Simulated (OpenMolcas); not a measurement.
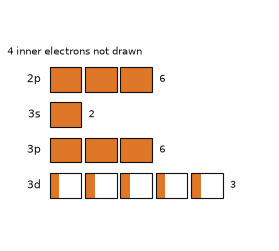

Fig. 1: The outer shells of the leading configuration of the lowest level: a box for each of the 2l + 1 orbitals, shaded by the share of the shell that is filled, with the electron count at the right.

# Run report: Mn⁴⁺, multiconfigurational calculation

Mn⁴⁺, among 6 point charges of −1 e at 1.69 Å, tetragonal octahedron (D4h), axial distortion 0.85, whose field is part of the energies. Computed at this level: state-averaged SS-CASPT2, IPEA shift 0.25, imaginary shift 0.1 hartree, closed shells 3s 3p correlated, active space 3 electrons in the shell 3d, basis ANO-RCC-VDZP, DKH2 scalar Hamiltonian, spin-orbit coupling by RASSI with atomic mean-field integrals (OpenMolcas).

### The input
```
&GATEWAY
Coord
1

Mn 0.0 0.0 0.0
Basis=ANO-RCC-VDZP
Group=XYZ
NoMove
AngMom=0.0 0.0 0.0
AMFI
XField
3 Angstrom 0
1.690000 0.000000 0.000000 -1.000000
0.000000 1.690000 0.000000 -1.000000
0.000000 0.000000 1.436500 -1.000000
&SEWARD
&RASSCF
FileOrb=start.orb
Symmetry=1
Spin=4
nActEl=3 0 0
Inactive=3 6
Ras2=5 0
CIRoot=10 10 1
SDav=10
CIMx=300
Iter=120 100
PrWF=0.3
OrbListing=Nothing
MaxOrb=0
>>> COPY $Project.JobIph JOB001
&RASSCF
FileOrb=start.orb
Symmetry=1
Spin=2
nActEl=3 0 0
Inactive=3 6
Ras2=5 0
CIRoot=40 40 1
SDav=40
CIMx=300
Iter=120 100
PrWF=0.3
OrbListing=Nothing
MaxOrb=0
>>> COPY $Project.JobIph JOB002
&RASSI
NrOfJobIphs=2 10 40
1 2 3 4 5 6 7 8 9 10
1 2 3 4 5 6 7 8 9 10 11 12 13 14 15 16 17 18 19 20 21 22 23 24 25 26 27
28 29 30 31 32 33 34 35 36 37 38 39 40
IphNames
JOB001
JOB002
EJob
SpinOrbit
DIPRint=1.0
SOCoupling=1000.0
Subsets=2
Property=9
'ANGMOM' 1 'ANGMOM' 2 'ANGMOM' 3 'MLTPL  1' 1 'MLTPL  1' 2 'MLTPL  1' 3
'AMFI' 1 'AMFI' 2 'AMFI' 3
SOProperty=3
'ANGMOM' 1 'ANGMOM' 2 'ANGMOM' 3
>>> COPY JOB001 $Project.JobIph
&CASPT2
Multistate=10 1 2 3 4 5 6 7 8 9 10
NoMult
Frozen=2 3
IPEA=0.25
Imaginary=0.1
MaxIter=60
WThr=0.0 0.3 0.05
PrWF=0.5
NoMix
>>> COPY JOB002 $Project.JobIph
&CASPT2
Multistate=40 1 2 3 4 5 6 7 8 9 10 11 12 13 14 15 16 17 18 19 20 21 22
23 24 25 26 27 28 29 30 31 32 33 34 35 36 37 38 39 40
NoMult
Frozen=2 3
IPEA=0.25
Imaginary=0.1
MaxIter=60
WThr=0.0 0.3 0.05
PrWF=0.5
NoMix
```

The file start.orb holds starting orbitals from an earlier step. A driver script formed the levels outside the program, from RASSI's spin-orbit matrix and the CASPT2 energies (for multi-state variants, the effective Hamiltonian), averaged over the components of each term or state. The log and the time are those of the CASPT2 step.

Hardware: 1 thread of Arm Neoverse V1, 24 GiB of memory available, shared host.

Command:
```bash
OMP_NUM_THREADS=1 MOLCAS_MEM=1689 MOLCAS_PROJECT=a pymolcas a.inp > a.log  # once for each step of the input, in one work folder
```

### The program's output (extracts)
```
--- CASPT2 ---
Orbital specifications:
      -----------------------

      Symmetry species                           1   2
                                                ag  au
      Frozen orbitals                            2   3
      Inactive orbitals                          1   3
      Active orbitals                            5   0
      Secondary orbitals                         7  13
      Deleted orbitals                           0   0
      Number of basis functions                 15  19
Type of calculation                        SS-CASPT2
      Fock operator                              state-specific
      IPEA shift                                 0.25
      Real shift                                 0.00
      Imaginary shift                            0.10
      The input orbitals will be transformed to quasi-canonical
Reference energy:       -1161.5344625303
      E2 (Non-variational):      -0.2284383511
      Shift correction:          -0.0000533101
      E2 (Variational):          -0.2284916612
      Total energy:           -1161.7629541915
      Residual norm:              0.0000001480
      Reference weight:           0.96767
      Contributions to the CASPT2 correlation energy
      Active & Virtual Only:         -0.0118955571
      One Inactive Excited:          -0.0998441552
      Two Inactive Excited:          -0.1166986388
Reference energy:       -1161.5209094933
      E2 (Non-variational):      -0.2277696133
      Shift correction:          -0.0000524940
      E2 (Variational):          -0.2278221074
      Total energy:           -1161.7487316007
      Residual norm:              0.0000001555
      Reference weight:           0.96787
      Contributions to the CASPT2 correlation energy
      Active & Virtual Only:         -0.0115920842
      One Inactive Excited:          -0.0995912232
      Two Inactive Excited:          -0.1165863059
::    CASPT2 Root  1     Total energy:  -1161.76295419
::    CASPT2 Root  2     Total energy:  -1161.74873160
::    CASPT2 Root  3     Total energy:  -1161.74778899
::    CASPT2 Root  4     Total energy:  -1161.74778900
::    CASPT2 Root  5     Total energy:  -1161.73423816
::    CASPT2 Root  6     Total energy:  -1161.73158807
::    CASPT2 Root  7     Total energy:  -1161.73158807
::    CASPT2 Root  8     Total energy:  -1161.67041040
::    CASPT2 Root  9     Total energy:  -1161.67041040
::    CASPT2 Root 10     Total energy:  -1161.64930921
--- CASPT2 ---
Orbital specifications:
      -----------------------

      Symmetry species                           1   2
                                                ag  au
      Frozen orbitals                            2   3
      Inactive orbitals                          1   3
      Active orbitals                            5   0
      Secondary orbitals                         7  13
      Deleted orbitals                           0   0
      Number of basis functions                 15  19
Type of calculation                        SS-CASPT2
      Fock operator                              state-specific
      IPEA shift                                 0.25
      Real shift                                 0.00
      Imaginary shift                            0.10
      The input orbitals will be transformed to quasi-canonical
Reference energy:       -1161.4335290785
      E2 (Non-variational):      -0.2379310903
      Shift correction:          -0.0000620558
      E2 (Variational):          -0.2379931461
      Total energy:           -1161.6715222246
      Residual norm:              0.0000000944
      Reference weight:           0.96522
      Contributions to the CASPT2 correlation energy
      Active & Virtual Only:         -0.0141760426
      One Inactive Excited:          -0.1045572208
      Two Inactive Excited:          -0.1191978269
Reference energy:       -1161.4323622322
      E2 (Non-variational):      -0.2389531843
      Shift correction:          -0.0000635371
      E2 (Variational):          -0.2390167213
      Total energy:           -1161.6713789536
      Residual norm:              0.0000001072
      Reference weight:           0.96483
      Contributions to the CASPT2 correlation energy
      Active & Virtual Only:         -0.0142620048
      One Inactive Excited:          -0.1053488389
      Two Inactive Excited:          -0.1193423405
::    CASPT2 Root  1     Total energy:  -1161.67152222
::    CASPT2 Root  2     Total energy:  -1161.67137895
::    CASPT2 Root  3     Total energy:  -1161.67051680
::    CASPT2 Root  4     Total energy:  -1161.66727114
::    CASPT2 Root  5     Total energy:  -1161.66727113
::    CASPT2 Root  6     Total energy:  -1161.66326619
::    CASPT2 Root  7     Total energy:  -1161.65979577
::    CASPT2 Root  8     Total energy:  -1161.65902260
::    CASPT2 Root  9     Total energy:  -1161.65902260
::    CASPT2 Root 10     Total energy:  -1161.64774771
::    CASPT2 Root 11     Total energy:  -1161.64774771
::    CASPT2 Root 12     Total energy:  -1161.64385746
::    CASPT2 Root 13     Total energy:  -1161.63512691
::    CASPT2 Root 14     Total energy:  -1161.63418726
::    CASPT2 Root 15     Total energy:  -1161.63691349
::    CASPT2 Root 16     Total energy:  -1161.63691349
::    CASPT2 Root 17     Total energy:  -1161.62708274
::    CASPT2 Root 18     Total energy:  -1161.62708274
::    CASPT2 Root 19     Total energy:  -1161.62326612
::    CASPT2 Root 20     Total energy:  -1161.62999236
::    CASPT2 Root 21     Total energy:  -1161.61666480
::    CASPT2 Root 22     Total energy:  -1161.61666481
::    CASPT2 Root 23     Total energy:  -1161.61523166
::    CASPT2 Root 24     Total energy:  -1161.61187196
::    CASPT2 Root 25     Total energy:  -1161.60996563
::    CASPT2 Root 26     Total energy:  -1161.60996563
::    CASPT2 Root 27     Total energy:  -1161.60132790
::    CASPT2 Root 28     Total energy:  -1161.59132182
::    CASPT2 Root 29     Total energy:  -1161.55429507
::    CASPT2 Root 30     Total energy:  -1161.55429507
```

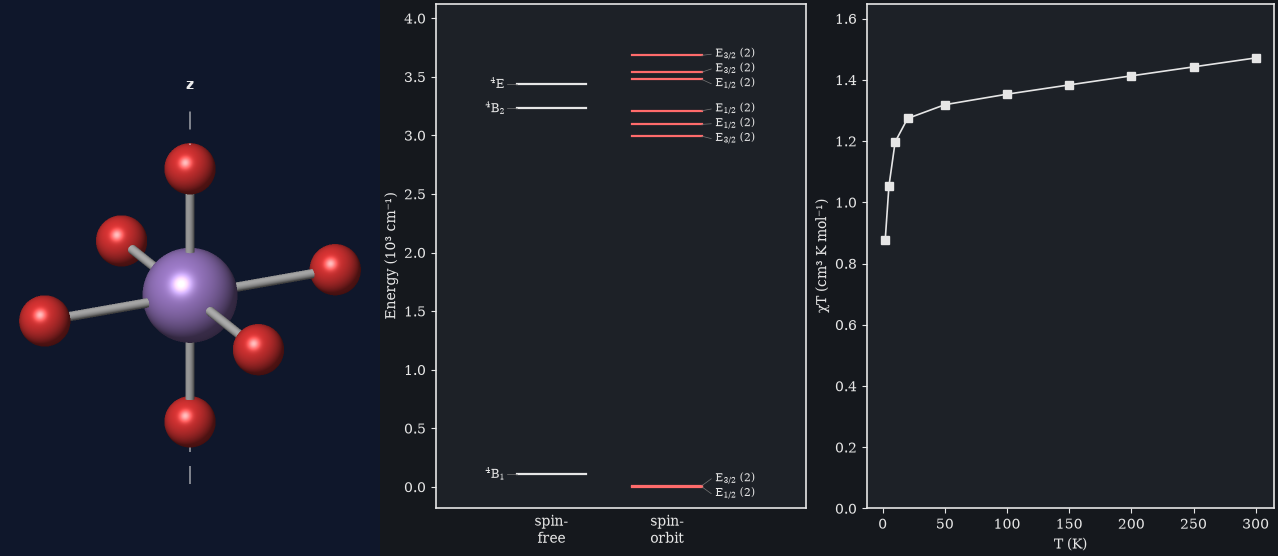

Fig. 2: Mn⁴⁺ (3d³) among 6 point charges of −1 e at 1.69 Å, arranged as: tetragonal octahedron (D4h), axial distortion 0.85, with its levels and susceptibility. Labels give the representation in O, Td, D4 or D3 as the site allows (double group for half-integer spin) where it could be assigned and, in brackets, the degeneracy; spin-free states, where drawn, share the zero of the spin-orbit levels. Powder susceptibility by Van Vleck's formula. The ground level is E₁/₂, a Kramers doublet, 100 % from states of spin multiplicity 4. Its principal g values are 0.01, 0.01 and 4.87, easy-axis. The next level lies at 11 cm⁻¹ (E₃/₂). The lowest spin-free state is ⁴B₁, from the free-ion F term; of the same spin there follow at 3,120 cm⁻¹ (⁴B₂) and 3,330 cm⁻¹ (⁴E) above it. χT is 0.876 cm³ K mol⁻¹ at 2 K and 1.47 at 300 K, an effective moment of 3.43 μB.

### Summary

| quantity | value |
| --- | --- |
| outcome | converged |
| energy of the lowest spin-free term | −1161.76295 hartree |
| energy of the lowest spin-orbit level | −1161.76346 hartree |
| CASPT2 correlation energy | −0.2285 hartree |
| largest spread among components of a term | 0.0 cm⁻¹ |
| lowest reference weight | 0.959 |
| wall time | 3.2 s |
| peak memory | 0.35 GiB |

### Notes

To bear in mind: point charges lack covalency, field too small at true ligand charges.
